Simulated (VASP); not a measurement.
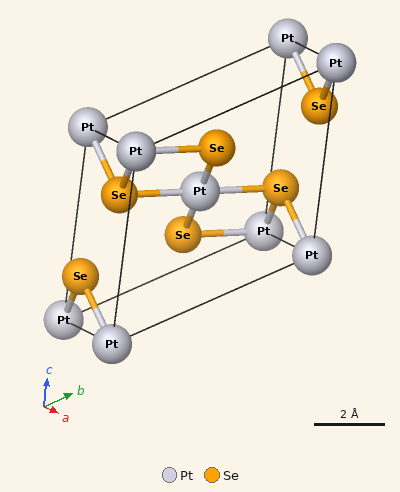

Figure 1. The structure (ball-and-stick view of the reduced cell, seen slightly off an axis). Near neighbours in the crystal (not all of them lie inside the picture): Pt has 6 Se at 2.49 Å; Se has 3 Pt at 2.49 Å.

## PtSe2: single-point calculation (part 1 of 2)

The run: single-point calculation of PtSe2 (P-3m1, 6 atoms in the cell). Method and program: Kohn-Sham DFT of a periodic cell, PBEsol, VASP PAW PBE potentials, recommended, spin-polarised (VASP 6.6.1).

The structure derives from an entry of the Crystallography Open Database.

OSZICAR:
```
N       E                     dE             d eps       ncg     rms          rms(c)
DAV:   1     0.218197854692E+03    0.21820E+03   -0.17986E+04  8448   0.992E+02
DAV:   2    -0.173554618496E+02   -0.23555E+03   -0.22269E+03  9838   0.214E+02
DAV:   3    -0.302806774101E+02   -0.12925E+02   -0.12695E+02 10118   0.482E+01
DAV:   4    -0.304175213475E+02   -0.13684E+00   -0.13665E+00  9963   0.546E+00
DAV:   5    -0.304192822706E+02   -0.17609E-02   -0.17605E-02 10118   0.618E-01    0.259E+01
DAV:   6    -0.319560562835E+02   -0.15368E+01   -0.10781E+01  8767   0.225E+01    0.123E+01
DAV:   7    -0.318103180020E+02    0.14574E+00   -0.23026E+00  8882   0.114E+01    0.548E+00
DAV:   8    -0.317835969055E+02    0.26721E-01   -0.24865E-01 10067   0.236E+00    0.229E+00
DAV:   9    -0.317744631207E+02    0.91338E-02   -0.29152E-02  9799   0.111E+00    0.799E-01
DAV:  10    -0.317749928502E+02   -0.52973E-03   -0.36423E-03  9360   0.381E-01    0.242E-01
DAV:  11    -0.317751899429E+02   -0.19709E-03   -0.88092E-04  9862   0.147E-01    0.108E-01
DAV:  12    -0.317751690864E+02    0.20857E-04   -0.49689E-05 10148   0.390E-02    0.507E-02
DAV:  13    -0.317751785808E+02   -0.94944E-05   -0.15346E-05  9438   0.234E-02    0.136E-02
DAV:  14    -0.317751791691E+02   -0.58833E-06   -0.50965E-06  9489   0.145E-02
   1 F= -.31775179E+02 E0= -.31774053E+02  d E =-.225245E-02  mag=     0.0000
```

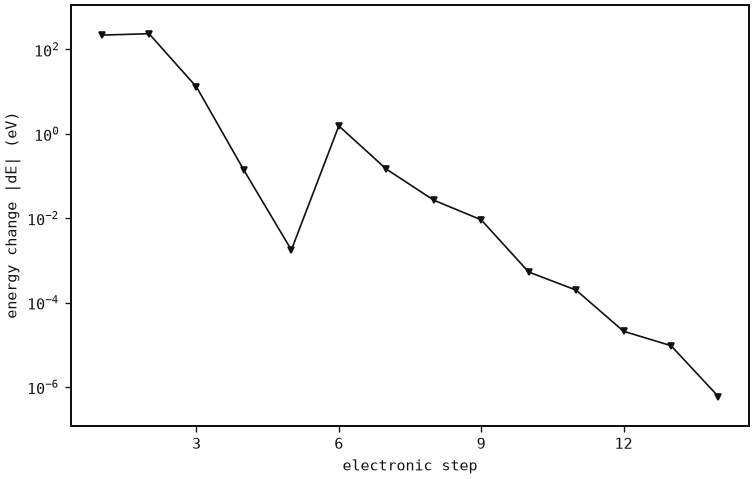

Figure 2. Convergence of the self-consistent field: energy change |dE| against the electronic step. It takes 14 electronic steps. The density is held fixed in the first few steps, and dE rises again when its update begins.

Parts of OUTCAR:
```
PREC = Accurate
   ENCUT = 450
   EDIFF = 1E-6
   ISMEAR = 0
   LREAL = False
   LASPH = True
   NELM = 150
   ISIF = 2
   ISPIN = 2
   LORBIT = 11
   GGA = PS

 ion  position               nearest neighbor table
   1  0.000  0.000  0.000-   6 2.49   5 2.49   6 2.49   5 2.49   4 2.49   3 2.49
   2  0.000  0.000  0.500-   4 2.49   3 2.49   4 2.49   3 2.49   6 2.49   5 2.49
   3  0.333  0.667  0.792-   2 2.49   2 2.49   1 2.49
   4  0.667  0.333  0.208-   2 2.49   2 2.49   1 2.49
   5  0.333  0.667  0.292-   1 2.49   1 2.49   2 2.49
   6  0.667  0.333  0.708-   1 2.49   1 2.49   2 2.49

  LATTYP: Found a body centered orthorhombic cell.
 ALAT       =     3.7240002900
 B/A-ratio  =     1.7320508103
 C/A-ratio  =     2.7185817324

  Lattice vectors:

 A1 = (   1.8620001400,   3.2250788600,  -5.0619995800)
 A2 = (  -1.8620001400,  -3.2250788600,  -5.0619995800)
 A3 = (  -1.8620001500,   3.2250788600,   5.0619995800)

Analysis of symmetry for initial positions (statically):
=====================================================================
 Subroutine PRICEL returns following result:

  LATTYP: Found a hexagonal cell.
 ALAT       =     3.7240002920
 C/A-ratio  =     1.3592908655

  Lattice vectors:

 A1 = (  -1.8620001400,  -3.2250788600,   0.0000000000)
 A2 = (   3.7240002900,   0.0000000000,   0.0000000000)
 A3 = (   0.0000000000,   0.0000000000,   5.0619995800)

   2 primitive cells build up your supercell.

 Routine SETGRP: Setting up the symmetry group for a
 body centered orthorhombic supercell.

 Subroutine GETGRP returns: Found  4 space group operations
 (whereof  4 operations were pure point group operations)
 out of a pool of  8 trial point group operations.

The static configuration has the point symmetry C_2h.

Analysis of symmetry for dynamics (positions and initial velocities):
=====================================================================
 Subroutine PRICEL returns following result:

  LATTYP: Found a hexagonal cell.
 ALAT       =     3.7240002920
 C/A-ratio  =     1.3592908655

  Lattice vectors:

 A1 = (  -1.8620001400,  -3.2250788600,   0.0000000000)
 A2 = (   3.7240002900,   0.0000000000,   0.0000000000)
 A3 = (   0.0000000000,   0.0000000000,   5.0619995800)

   2 primitive cells build up your supercell.

 Routine SETGRP: Setting up the symmetry group for a
 body centered orthorhombic supercell.

 Subroutine GETGRP returns: Found  4 space group operations
 (whereof  4 operations were pure point group operations)
 out of a pool of  8 trial point group operations.

The dynamic configuration has the point symmetry C_2h.

Analysis of structural, dynamic, and magnetic symmetry:
=====================================================================
 Subroutine PRICEL returns following result:

  LATTYP: Found a hexagonal cell.
 ALAT       =     3.7240002920
 C/A-ratio  =     1.3592908655

  Lattice vectors:

 A1 = (  -1.8620001400,  -3.2250788600,   0.0000000000)
 A2 = (   3.7240002900,   0.0000000000,   0.0000000000)
 A3 = (   0.0000000000,   0.0000000000,   5.0619995800)

   2 primitive cells build up your supercell.

 Routine SETGRP: Setting up the symmetry group for a
 body centered orthorhombic supercell.

 Subroutine GETGRP returns: Found  4 space group operations
 (whereof  4 operations were pure point group operations)
 out of a pool of  8 trial point group operations.

The overall configuration has the point symmetry C_2h.

 Subroutine INISYM returns: Found  4 space group operations
 (whereof  4 operations are pure point group operations),
 and found     2 'primitive' translations

----------------------------------------------------------------------------------------

                                     Primitive cell

  volume of cell :      60.7956

  direct lattice vectors                    reciprocal lattice vectors
    -1.862000140 -3.225078860  0.000000000     0.000000000 -0.310069937  0.000000000
     3.724000290  0.000000000  0.000000000     0.268528443 -0.155034968  0.000000000
     0.000000000  0.000000000  5.061999580     0.000000000  0.000000000  0.197550392

  length of vectors
     3.724000292  3.724000290  5.061999580     0.310069937  0.310069937  0.197550392

  position of ions in fractional coordinates (direct lattice)
     0.000000000  0.000000000  0.000000000
     0.333333333  0.666666667  0.250000000
     0.666666667  0.333333333  0.750000000

  ion indices of the primitive-cell ions
   primitive index   ion index
                 1           1
                 2           3
                 3           4

----------------------------------------------------------------------------------------

 KPOINTS: Automatic mesh

Automatic generation of k-mesh.
 Grid dimensions read from file:
 generate k-points for:    7    7    4

 Generating k-lattice:

  Cartesian coordinates                     Fractional coordinates (reciprocal lattice)
     0.038361206  0.022147853  0.000000000     0.142857143  0.000000000  0.000000000
     0.000000000  0.044295705  0.000000000     0.000000000  0.142857143  0.000000000
     0.000000000 -0.038758742  0.024693799     0.000000000  0.000000000  0.250000000

  Length of vectors
     0.044295705  0.044295705  0.045956760

  Shift w.r.t. Gamma in fractional coordinates (k-lattice)
     0.000000000  0.000000000  0.000000000

 -----------------------------------------------------------------------------
|                                                                             |
|           W    W    AA    RRRRR   N    N  II  N    N   GGGG   !!!           |
|           W    W   A  A   R    R  NN   N  II  NN   N  G    G  !!!           |
|           W    W  A    A  R    R  N N  N  II  N N  N  G       !!!           |
|           W WW W  AAAAAA  RRRRR   N  N N  II  N  N N  G  GGG   !            |
|           WW  WW  A    A  R   R   N   NN  II  N   NN  G    G                |
|           W    W  A    A  R    R  N    N  II  N    N   GGGG   !!!           |
|                                                                             |
|     Your reciprocal lattice and k-lattice belong to different lattice       |
|     classes:                                                                |
|                                                                             |
|        The reciprocal lattice is face-centered orthorhombic,                |
|        whereas your k-lattice is base-centered monoclinic.                  |
|                                                                             |
|     Results are often still useful ...                                      |
|                                                                             |
 -----------------------------------------------------------------------------

 WARNING: IBZKPT: internal override: KBLOWUP is changed to .FALSE.
      ... skipping the blow-up phase ...

 Subroutine IBZKPT returns following result:
 ===========================================

 Found     60 irreducible k-points:

 Following reciprocal coordinates:
            Coordinates               Weight
  0.000000  0.000000  0.000000      1.000000
  0.142857  0.000000  0.000000      4.000000
  0.285714  0.000000  0.000000      4.000000
  0.428571  0.000000  0.000000      4.000000
  0.000000  0.142857  0.000000      2.000000
  0.142857  0.142857  0.000000      4.000000
  0.285714  0.142857  0.000000      4.000000
  0.428571  0.142857  0.000000      4.000000
 -0.428571  0.142857  0.000000      4.000000
 -0.285714  0.142857  0.000000      2.000000
  0.000000  0.285714  0.000000      2.000000
  0.142857  0.285714  0.000000      4.000000
  0.285714  0.285714  0.000000      4.000000
  0.428571  0.285714  0.000000      2.000000
  0.000000  0.428571  0.000000      2.000000
  0.142857  0.428571  0.000000      2.000000
  0.000000 -0.000000  0.250000      2.000000
  0.142857  0.000000  0.250000      4.000000
  0.285714  0.000000  0.250000      4.000000
  0.428571  0.000000  0.250000      4.000000
 -0.428571 -0.000000  0.250000      4.000000
 -0.285714 -0.000000  0.250000      4.000000
 -0.142857 -0.000000  0.250000      4.000000
  0.000000  0.142857  0.250000      2.000000
 [... further k-points ...]
   k-points           NKPTS =     60   k-points in BZ     NKDIM =     60   number of bands    NBANDS=     35
   number of dos      NEDOS =    301   number of ions     NIONS =      6
   total plane-waves  NPLWV =  94080
   dimension x,y,z NGX =    28 NGY =   48 NGZ =   70
   dimension x,y,z NGXF=    56 NGYF=   96 NGZF=  140
   ions per type =               2   4
   NGX,Y,Z   is equivalent  to a cutoff of  12.50, 12.70, 11.49 a.u.
   NGXF,Y,Z  is equivalent  to a cutoff of  25.00, 25.40, 22.99 a.u.
 SYSTEM =  unknown system
   PREC   = accura    normal or accurate (medium, high low for compatibility)
   ISTART =      0    job   : 0-new  1-cont  2-samecut
   ICHARG =      2    charge: 1-file 2-atom 10-const
   ISPIN  =      2    spin polarized calculation?
   LNONCOLLINEAR =      F non collinear calculations
   LSORBIT =      F    spin-orbit coupling
   LASPH  =      T    aspherical Exc in radial PAW
   ENCUT  =  450.0 eV  33.07 Ry    5.75 a.u.   6.44 10.87 17.51*2*pi/ulx,y,z
   NELM   =    150;   NELMIN=  2; NELMDL= -5     # of ELM steps
   EDIFF  = 0.1E-05   stopping-criterion for ELM
   LREAL  =      F    real-space projection
   EDIFFG = 0.1E-04   stopping-criterion for IOM
   NSW    =      0    number of steps for IOM
   IBRION =     -1    ionic relax: 0-MD 1-quasi-New 2-CG
   NFREE  =      0    steps in history (QN), initial steepest desc. (CG)
   ISIF   =      2    stress and relaxation
   ISYM   =      2    0-nonsym 1-usesym 2-fastsym
   POTIM  = 0.5000    time-step for ionic-motion
   TEBEG  =    0.0;   TEEND  =   0.0 temperature during run
   PSTRESS=    0.0 pullay stress
   NELECT =      44.0000    total number of electrons
   NUPDOWN=      -1.0000    fix difference up-down
   EMIN   =  10.00;   EMAX   =-10.00  energy-range for DOS
   EFERMI =   0.00;   METHOD = LEGACY
   ISMEAR =     0;   SIGMA  =   0.05  broadening in eV -4-tet -1-fermi 0-gaus
   EFERMI_NEDOS =   21; number of points for ismear=-14 and -15
   IALGO  =     38    algorithm
   IMIX   =      4    mixing-type and parameters
     AMIX     =   0.40;   BMIX     =  1.00
     AMIX_MAG =   1.60;   BMIX_MAG =  1.00
  volume/ion in A,a.u.               =      20.27       136.76
  Fermi-wavevector in a.u.,A,eV,Ry     =   1.166608  2.204570 18.517183  1.360975
  Thomas-Fermi vector in A             =   2.303119
   LORBIT       =     11    0 simple, 1 ext, 2 COOP (PROOUT), +10 PAW based schemes
   GGA     = PS    functional components
   LHFCALC =     F    Hartree Fock is set to
   AEXX    =    0.0000 exact exchange contribution
   IVDW    =     0    specifies the selected vdW correction
   LEPSILON=     F    determine dielectric tensor
   LRPA    =     F    only Hartree local field effects (RPA)
 spin polarized calculation
 Gauss-broadening in eV      SIGMA  =   0.05
  energy-cutoff  :      450.00
  volume of cell :      121.59
 maximum number of plane-waves:      2662
 NGX is ok and might be reduce to    28
   NGX = 13   NGY = 21   NGZ = 35

 number of electron      43.9999999 magnetization      -0.0000000

 number of electron      43.9999999 magnetization       0.0000000

 Free energy of the ion-electron system (eV)
  ---------------------------------------------------
  ext. energy  EPLUGINS =         0.00000000
  ---------------------------------------------------
  free energy    TOTEN  =       -31.77517917 eV

  energy without entropy =      -31.77292672  energy(sigma->0) =      -31.77405294

 E-fermi :   6.4141     XC(G=0): -10.8054     alpha+bet :-11.1849

 val. band max:        6.3893746474   @ k =   0.0000   0.4286   0.5000
 cond. band min:       6.4290517225   @ k =   0.0000   0.1429   0.2500
 fundamental gap:      0.0396770751
 Fermi energy:         6.4141468639

 spin component 1

 k-point     1 :       0.0000    0.0000    0.0000
  band No.  band energies     occupation
      1      -9.3399      1.00000
      2      -7.5939      1.00000
      3      -7.1565      1.00000
      4      -6.4943      1.00000
      5      -1.3310      1.00000
      6      -0.8338      1.00000
      7      -0.1097      1.00000
      8      -0.1087      1.00000
      9       0.3564      1.00000
     10       0.4804      1.00000
     11       1.4493      1.00000
     12       2.3702      1.00000
     13       2.3712      1.00000
     14       2.8543      1.00000
     15       2.8780      1.00000
     16       3.1663      1.00000
     17       3.5309      1.00000
     18       3.8156      1.00000
     19       5.0160      1.00000
     20       5.3329      1.00000
     21       5.3337      1.00000
     22       6.8112      0.00000
     23       7.3817      0.00000
     24       7.8603      0.00000
     25       7.8609      0.00000
     26       7.9043      0.00000
     27       9.8896      0.00000
     28      10.4896      0.00000
     29      10.9115      0.00000
     30      11.0476      0.00000
     31      13.4834      0.00000
     32      13.6121      0.00000
     33      13.6127      0.00000
     34      16.0713      0.00000

 k-point     2 :       0.1429    0.0000    0.0000
  band No.  band energies     occupation
      1      -9.1118      1.00000
      2      -7.5254      1.00000
      3      -7.2541      1.00000
      4      -6.5949      1.00000
      5      -0.9505      1.00000
      6      -0.5659      1.00000
      7      -0.0040      1.00000
      8       0.0347      1.00000
      9       0.0535      1.00000
     10       0.7547      1.00000
     11       1.6283      1.00000
     12       2.0149      1.00000
     13       2.0208      1.00000
     14       2.2261      1.00000
     15       2.9319      1.00000
     16       3.0171      1.00000
     17       3.3670      1.00000
     18       3.9244      1.00000
     19       4.4867      1.00000
     20       4.7198      1.00000
     21       5.1042      1.00000
     22       6.1418      1.00000
     23       7.6675      0.00000
     24       7.6696      0.00000
     25       7.9359      0.00000
     26       8.1400      0.00000
     27      11.0886      0.00000
     28      11.3813      0.00000
     29      11.6332      0.00000
     30      11.9666      0.00000
     31      13.1508      0.00000
     32      14.1318      0.00000
     33      14.3141      0.00000
     34      15.0493      0.00000
```

Timing: the PBEsol single point behind this (6 atoms in its input) needed 20 min on one MPI rank of AMD EPYC 7R43 (Zen 3). Launch command: `mpirun -np 1 vasp_std > vasp.out`. The host was shared with other jobs.
